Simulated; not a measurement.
# The crystal structure of K₂MgF₄

K₂MgF₄, tetragonal, space group I4/mmm (No. 139), a = 3.971 Å and c = 13.098 Å. This is the relaxed structure, by PBEsol.

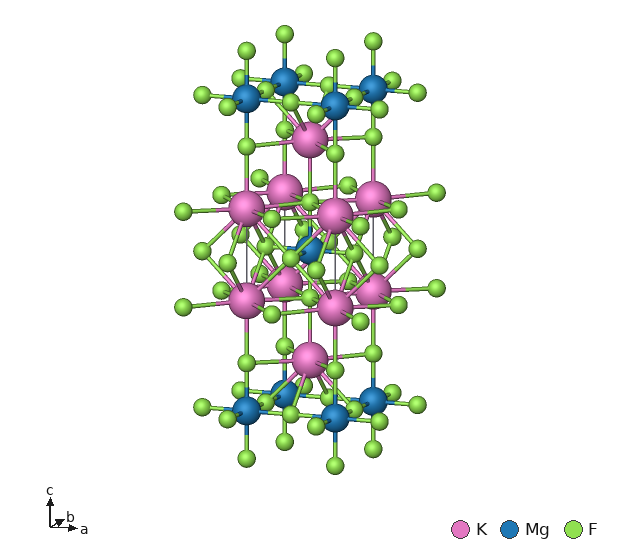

Atoms beyond the cell are drawn where they complete the neighbours of those inside.

## Exercises

1. How many F atoms surround each K, and how far away?
2. How many F atoms surround each Mg, and how are they arranged?

## Answers

1. Nine F, one at 2.61 Å and eight at 2.77–2.81 Å.
2. Six F, at the corners of an octahedron, 1.99–2.00 Å away.

The run says nothing on whether this crystal structure is the stable one.

Run time: 19 s on 4 threads of Arm Neoverse V1, shared host (cell relaxation, PBEsol, K2MgF4, 7 atoms, k-mesh 9×9×9, cutoff 420 eV).
